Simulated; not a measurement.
# SiPH (singlet): correlated methods under varied settings at distance Si1–P2 = 2.333 Å

Aim: run SiPH (singlet) at one geometry under a spread of methods and options, and see what each costs and gives.

The runs use an electronic-structure code, Gaussian basis; the settings change from run to run.

19 further runs of the same task are left out: 1 for a known fault of the program, 15 that didn't finish, 3 set aside as unsound or not needed.

**1. The geometry**

The geometry derives from a PBE0/def2-TZVP stationary point (not a proven minimum). One bond is set to the value named and the two fragments are kept rigid.

3 atoms, charge 0, spin multiplicity 1.

Atoms are counted from 1 here; the program's logs count them from 0.

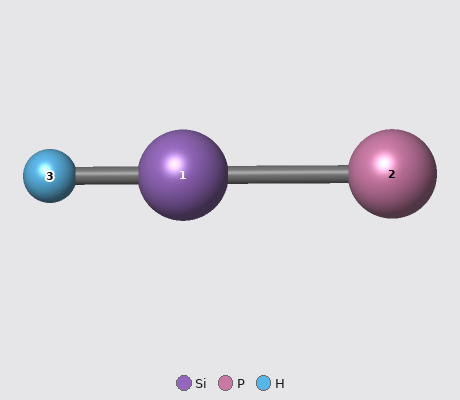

The geometry (silicon purple, phosphorus pink, hydrogen blue); atoms are numbered from 1 in the order of the file.

**2. NEVPT2(8,6)/6-31G**

File in.yaml:

```yaml
crystal:
  periodic: [false, false, false]
  atoms:
    - {symbol: Si, position_ang: [0.000000, 0.000000, 0.283333]}
    - {symbol: P, position_ang: [0.000000, 0.000000, -2.049667]}
    - {symbol: H, position_ang: [0.000000, 0.000000, 1.766333]}
basis:
  gaussian: {orbitals: 6-31G}
correlation: {method: sc_nevpt2, electrons: outside_noble_gas, active_space: {window: {electrons: 8, orbitals: 6}}}
```

Run with:

```console
$ dft run in.yaml --threads 1 --pin off --events-out ev --progress --plain --max-ram 2393MiB
```

What it wrote:

```text
Functional definition: HF
  name "HF"
  cite "Fock, Z. Phys. 61, 126 (1930) doi:10.1007/BF01340294"
  parent pbe
  exchange = exact_x
  correlation = 0
312 factors; integrals over basis functions are off by at most 1.9e-4 eV
mean field evaluation 1: about -17142.0085 eV, gradient 2.1e1 eV
mean field evaluation 2: about -17142.0108 eV, gradient 2.1e1 eV
mean field evaluation 4: about -17144.1563 eV, gradient 1.4e0 eV
mean field evaluation 8: about -17144.1727 eV, gradient 5.8e-5 eV
mean field evaluation 16: about -17144.1683 eV, gradient 5.7e-1 eV
mean field evaluation 32: about -17144.1727 eV, gradient 1.6e-6 eV
mean field -17144.17274431 eV, -630.0367276156 hartree, gradient 1.6e-6 eV, S^2 0.000000; 3 other end points of the search recorded, 0 dependent functions left out; unrestricted orbitals would lower it
reference -17144.17274431 eV, -630.0367276156 hartree; 15, 15 occupied and 13, 13 virtual orbitals, 312 factors
state -17146.41309469 eV, -630.1190589735 hartree
state -17146.41309469 eV, -630.1190589735 hartree; corrected -17148.26419280 eV, -630.1870855743 hartree
Total energy: -17148.26419280 eV, -630.1870855743 hartree
```

It took 0.51 s on 1 thread of Arm Neoverse V2, shared host.

From the report: 57 determinants; active occupations 2.00, 1.99, 1.82, 1.82, 0.19, 0.19.

**3. CASCI(4,4)/cc-pVDZ**

File in.yaml:

```yaml
crystal:
  periodic: [false, false, false]
  atoms:
    - {symbol: Si, position_ang: [0.000000, 0.000000, 0.283333]}
    - {symbol: P, position_ang: [0.000000, 0.000000, -2.049667]}
    - {symbol: H, position_ang: [0.000000, 0.000000, 1.766333]}
basis:
  gaussian: {orbitals: cc-pVDZ}
correlation: {active_space: {window: {electrons: 4, orbitals: 4}, fixed_orbitals: true}}
scf: {lower_state_search: off}
```

Same command.

What it wrote:

```text
Functional definition: HF
  name "HF"
  cite "Fock, Z. Phys. 61, 126 (1930) doi:10.1007/BF01340294"
  parent pbe
  exchange = exact_x
  correlation = 0
these checks for a lower state are left out or cut short: stability, starts, cluster_reference, orbital_swaps, neighbouring_geometries, increment
421 factors; integrals over basis functions are off by at most 1.0e-3 eV
mean field evaluation 1: about -17144.0944 eV, gradient 2.0e1 eV
mean field evaluation 2: about -17144.0977 eV, gradient 2.0e1 eV
mean field evaluation 4: about -17146.0494 eV, gradient 2.0e0 eV
mean field evaluation 8: about -17146.0798 eV, gradient 5.1e-6 eV
mean field -17146.07984147 eV, -630.1068121435 hartree, gradient 1.3e-6 eV, S^2 0.000000; 0 other end points of the search recorded, 0 dependent functions left out
reference -17146.07984147 eV, -630.1068121435 hartree; 15, 15 occupied and 26, 26 virtual orbitals, 421 factors
state -17147.63064839 eV, -630.1638032468 hartree
Total energy: -17147.63064839 eV, -630.1638032468 hartree
Checks for a lower state left out: stability, starts, cluster_reference, orbital_swaps, neighbouring_geometries, increment
```

Wall time 0.18 s (1 thread of Arm Neoverse V2, shared host).

From the report: 20 determinants; active occupations 1.86, 1.86, 0.14, 0.14.

**4. CCSD on RHF/cc-pVTZ-DK**

File in.yaml:

```yaml
crystal:
  periodic: [false, false, false]
  atoms:
    - {symbol: Si, position_ang: [0.000000, 0.000000, 0.283333]}
    - {symbol: P, position_ang: [0.000000, 0.000000, -2.049667]}
    - {symbol: H, position_ang: [0.000000, 0.000000, 1.766333]}
basis:
  gaussian: {orbitals: cc-pVTZ-DK}
magnetization: {spin_polarized: false}
correlation: {method: ccsd, electrons: valence}
scf: {lower_state_search: full}
output: {forces: true}
```

Same command.

What it wrote:

```text
Functional definition: HF
  name "HF"
  cite "Fock, Z. Phys. 61, 126 (1930) doi:10.1007/BF01340294"
  parent pbe
  exchange = exact_x
  correlation = 0
480 factors; integrals over basis functions are off by at most 9.9e-4 eV
mean field evaluation 1: about -17183.2634 eV, gradient 2.0e1 eV
mean field evaluation 2: about -17183.2647 eV, gradient 2.0e1 eV
mean field evaluation 4: about -17185.1687 eV, gradient 2.1e0 eV
mean field evaluation 8: about -17185.2049 eV, gradient 6.4e-5 eV
mean field evaluation 16: about -17185.2032 eV, gradient 5.4e-1 eV
mean field evaluation 32: about -17185.2049 eV, gradient 2.5e-4 eV
mean field evaluation 64: about -17179.6210 eV, gradient 2.7e-2 eV
mean field evaluation 96: about -17180.9597 eV, gradient 6.2e-3 eV
mean field -17185.20490587 eV, -631.5446317404 hartree, gradient 2.7e-6 eV, S^2 0.000000; 4 other end points of the search recorded, 0 dependent functions left out; unrestricted orbitals would lower it
mean field evaluation 128: about -17186.5979 eV, gradient 4.7e-3 eV
mean field evaluation 160: about -17185.3134 eV, gradient 2.8e-1 eV
mean field evaluation 192: about -17186.5120 eV, gradient 2.0e0 eV
mean field evaluation 224: about -17185.0799 eV, gradient 4.9e0 eV
mean field evaluation 256: about -17183.7238 eV, gradient 4.7e0 eV
unrestricted determinant -17186.59794611 eV, -631.5958250250 hartree, S^2 1.6455
10 core orbitals not correlated: weight in the atoms' cores, before any rotation towards them, 1.000 or more for the frozen orbitals, at most 0.000 for the correlated occupied ones
reference -17185.20490587 eV, -631.5446317404 hartree; 5, 5 occupied and 67, 67 virtual orbitals, 480 factors
second order -7.79567205 eV of doubles, -0.00000000 eV of singles
cycle   1  -7.43510777 eV  change    3.6e-1 eV  update   1.9e-1
cycle   2  -7.92643718 eV  change   -4.9e-1 eV  update   9.2e-2
cycle   3  -8.10277487 eV  change   -1.8e-1 eV  update   4.4e-2
cycle   4  -8.12260879 eV  change   -2.0e-2 eV  update   1.8e-2
cycle   5  -8.13315613 eV  change   -1.1e-2 eV  update   7.7e-3
cycle   6  -8.13269958 eV  change    4.6e-4 eV  update   2.3e-3
cycle   7  -8.13249969 eV  change    2.0e-4 eV  update   7.7e-4
cycle   8  -8.13327777 eV  change   -7.8e-4 eV  update   2.4e-4
cycle   9  -8.13307087 eV  change    2.1e-4 eV  update   1.1e-4
cycle  10  -8.13297537 eV  change    9.6e-5 eV  update   3.8e-5
cycle  11  -8.13298098 eV  change   -5.6e-6 eV  update   1.4e-5
cycle  12  -8.13297151 eV  change    9.5e-6 eV  update   5.4e-6
cycle  13  -8.13296953 eV  change    2.0e-6 eV  update   1.8e-6
cycle  14  -8.13296996 eV  change   -4.4e-7 eV  update   6.7e-7
WARN: the results are in doubt because among natural orbitals full CI differs from the method by -0.140 eV
the calculation of the forces begins
Total energy: -17193.33787583 eV, -631.8435128739 hartree
Relativity: scalar
Atom 0 at     0.000000     0.000000     0.283333 Å, force    -0.000000     0.000000    -5.071947 eV/Å
Atom 1 at     0.000000     0.000000    -2.049667 Å, force    -0.000000    -0.000000     5.042052 eV/Å
Atom 2 at     0.000000     0.000000     1.766333 Å, force     0.000000     0.000000     0.029895 eV/Å
Dipole moment:    -0.000000    -0.000000     0.412071 e Å
In doubt: among natural orbitals full CI differs from the method by -0.140 eV
```

It took 8 s on 1 thread of Arm Neoverse V2, shared host.

From the report: correlation -8.1330 eV; T1 0.043; largest double amplitude 0.16. The program marks this result as in doubt; its last lines say why.

**5. NEVPT2(2,3)/6-31G**

File in.yaml:

```yaml
crystal:
  periodic: [false, false, false]
  atoms:
    - {symbol: Si, position_ang: [0.000000, 0.000000, 0.283333]}
    - {symbol: P, position_ang: [0.000000, 0.000000, -2.049667]}
    - {symbol: H, position_ang: [0.000000, 0.000000, 1.766333]}
basis:
  gaussian: {orbitals: 6-31G}
correlation: {method: sc_nevpt2, electrons: outside_noble_gas, active_space: {window: {electrons: 2, orbitals: 3}, states: [{multiplicity: 1, weights: [1, 1, 0.5, 1]}], root: 0}}
```

Same command.

What it wrote:

```text
Functional definition: HF
  name "HF"
  cite "Fock, Z. Phys. 61, 126 (1930) doi:10.1007/BF01340294"
  parent pbe
  exchange = exact_x
  correlation = 0
546 factors; integrals over basis functions are off by at most 3.2e-8 eV
mean field evaluation 1: about -17142.0084 eV, gradient 2.1e1 eV
mean field evaluation 2: about -17142.0107 eV, gradient 2.1e1 eV
mean field evaluation 4: about -17144.1563 eV, gradient 1.4e0 eV
mean field evaluation 8: about -17144.1729 eV, gradient 6.0e-5 eV
mean field evaluation 16: about -17144.1685 eV, gradient 5.7e-1 eV
mean field evaluation 32: about -17144.1729 eV, gradient 1.7e-6 eV
mean field -17144.17290424 eV, -630.0367334932 hartree, gradient 1.7e-6 eV, S^2 0.000000; 3 other end points of the search recorded, 0 dependent functions left out; unrestricted orbitals would lower it
reference -17144.17290424 eV, -630.0367334932 hartree; 15, 15 occupied and 13, 13 virtual orbitals, 546 factors
state -17144.06321517 eV, -630.0327024941 hartree
state -17142.76117245 eV, -629.9848533065 hartree
state -17141.54119158 eV, -629.9400198365 hartree
state -17140.00490594 eV, -629.8835623807 hartree
state -17144.06321517 eV, -630.0327024941 hartree; corrected -17149.30131716 eV, -630.2251991918 hartree
state -17142.76117245 eV, -629.9848533065 hartree; corrected -17145.43427577 eV, -630.0830880419 hartree
state -17141.54119158 eV, -629.9400198365 hartree; corrected -17144.95374205 eV, -630.0654287532 hartree
state -17140.00490594 eV, -629.8835623807 hartree; corrected -17142.03536197 eV, -629.9581802635 hartree
state -17144.89825012 eV, -630.0633894624 hartree
state -17142.95069082 eV, -629.9918179784 hartree
state -17140.10627399 eV, -629.8872875878 hartree
state -17139.62976512 eV, -629.8697762097 hartree
state -17144.89825012 eV, -630.0633894624 hartree; corrected -17148.46009365 eV, -630.1942847977 hartree
state -17142.95069082 eV, -629.9918179784 hartree; corrected -17145.29948249 eV, -630.0781344802 hartree
state -17140.10627399 eV, -629.8872875878 hartree; corrected -17145.36016923 eV, -630.0803646767 hartree
state -17139.62976512 eV, -629.8697762097 hartree; corrected -17142.41336544 eV, -629.9720716347 hartree
state -17144.06321517 eV, -630.0327024941 hartree; corrected -17149.30131716 eV, -630.2251991918 hartree
state -17142.76117245 eV, -629.9848533065 hartree; corrected -17145.43427577 eV, -630.0830880419 hartree
state -17141.54119158 eV, -629.9400198365 hartree; corrected -17144.95374205 eV, -630.0654287532 hartree
state -17140.00490594 eV, -629.8835623807 hartree; corrected -17142.03536197 eV, -629.9581802635 hartree
1 active orbitals were swapped for others, from the solution at -17142.15195516 eV, -629.9624649841 hartree to that at -17142.17139695 eV, -629.9631794570 hartree; typed "places" are swapped only where nearly empty or full, and so, without "given_window_search", are "orbital_numbers", "shells" and a window whose orbitals a file names under [Active]
Total energy: -17149.30131716 eV, -630.2251991918 hartree
```

It took 1.5 s on 1 thread of Arm Neoverse V2, shared host.

From the report: 3 determinants; active occupations (of the averaged states) 1.00, 0.79, 0.21.

**6. MRCISD+Q(8,4)/6-31G**

File in.yaml:

```yaml
crystal:
  periodic: [false, false, false]
  atoms:
    - {symbol: Si, position_ang: [0.000000, 0.000000, 0.283333]}
    - {symbol: P, position_ang: [0.000000, 0.000000, -2.049667]}
    - {symbol: H, position_ang: [0.000000, 0.000000, 1.766333]}
basis:
  gaussian: {orbitals: 6-31G, point_charges: [{charge: -1.00, position_ang: [3.817, -0.306, 0.298]}]}
correlation: {method: fic_mrcisd_q, electrons: outside_noble_gas, active_space: {window: {electrons: 8, orbitals: 4}}}
```

Launched as before.

What it wrote:

```text
Functional definition: HF
  name "HF"
  cite "Fock, Z. Phys. 61, 126 (1930) doi:10.1007/BF01340294"
  parent pbe
  exchange = exact_x
  correlation = 0
312 factors; integrals over basis functions are off by at most 1.9e-4 eV
mean field evaluation 1: about -17141.3135 eV, gradient 2.5e1 eV
mean field evaluation 2: about -17141.3156 eV, gradient 2.5e1 eV
mean field evaluation 4: about -17144.4028 eV, gradient 1.6e0 eV
mean field evaluation 8: about -17144.4355 eV, gradient 4.7e-2 eV
mean field evaluation 16: about -17144.0127 eV, gradient 4.1e0 eV
mean field evaluation 32: about -17140.3896 eV, gradient 1.1e1 eV
mean field -17144.43547635 eV, -630.0463828402 hartree, gradient 2.7e-6 eV, S^2 0.000000; 6 other end points of the search recorded, 0 dependent functions left out; unrestricted orbitals would lower it
reference -17144.43547635 eV, -630.0463828402 hartree; 15, 15 occupied and 13, 13 virtual orbitals, 312 factors
state -17144.43547635 eV, -630.0463828402 hartree
contracted CI cycle   1: correlation 0.00000000 eV, 0.0000000000 hartree, residual 1.14e1 eV
contracted CI cycle   2: correlation -3.44689406 eV, -0.1266710202 hartree, residual 2.90e0 eV
contracted CI cycle   3: correlation -3.79903153 eV, -0.1396118337 hartree, residual 1.29e0 eV
contracted CI cycle   4: correlation -3.86916811 eV, -0.1421893054 hartree, residual 7.17e-1 eV
contracted CI cycle   5: correlation -3.89186470 eV, -0.1430233898 hartree, residual 3.37e-1 eV
contracted CI cycle   6: correlation -3.89705228 eV, -0.1432140297 hartree, residual 1.30e-1 eV
contracted CI cycle   7: correlation -3.89778314 eV, -0.1432408886 hartree, residual 5.29e-2 eV
contracted CI cycle   8: correlation -3.89788716 eV, -0.1432447110 hartree, residual 2.15e-2 eV
contracted CI cycle   9: correlation -3.89790402 eV, -0.1432453308 hartree, residual 8.41e-3 eV
contracted CI cycle  10: correlation -3.89790668 eV, -0.1432454284 hartree, residual 3.50e-3 eV
contracted CI cycle  11: correlation -3.89790714 eV, -0.1432454454 hartree, residual 1.47e-3 eV
contracted CI cycle  12: correlation -3.89790723 eV, -0.1432454485 hartree, residual 6.93e-4 eV
contracted CI cycle  13: correlation -3.89790725 eV, -0.1432454492 hartree, residual 2.98e-4 eV
state -17144.43547635 eV, -630.0463828402 hartree; corrected -17149.04989182 eV, -630.2159594810 hartree
WARN: 4 active orbitals are nearly empty or full. The corrections depend on them more than the energy does, and are more stable in an active space without them
Total energy: -17149.04989182 eV, -630.2159594810 hartree
```

Run time: 0.48 s. Hardware: 1 thread of Arm Neoverse V2, shared host.

From the report: 1 determinant; active occupations 2.00, 2.00, 2.00, 2.00. The report marks this result as in doubt.

(Continued in part 2 of 2.)
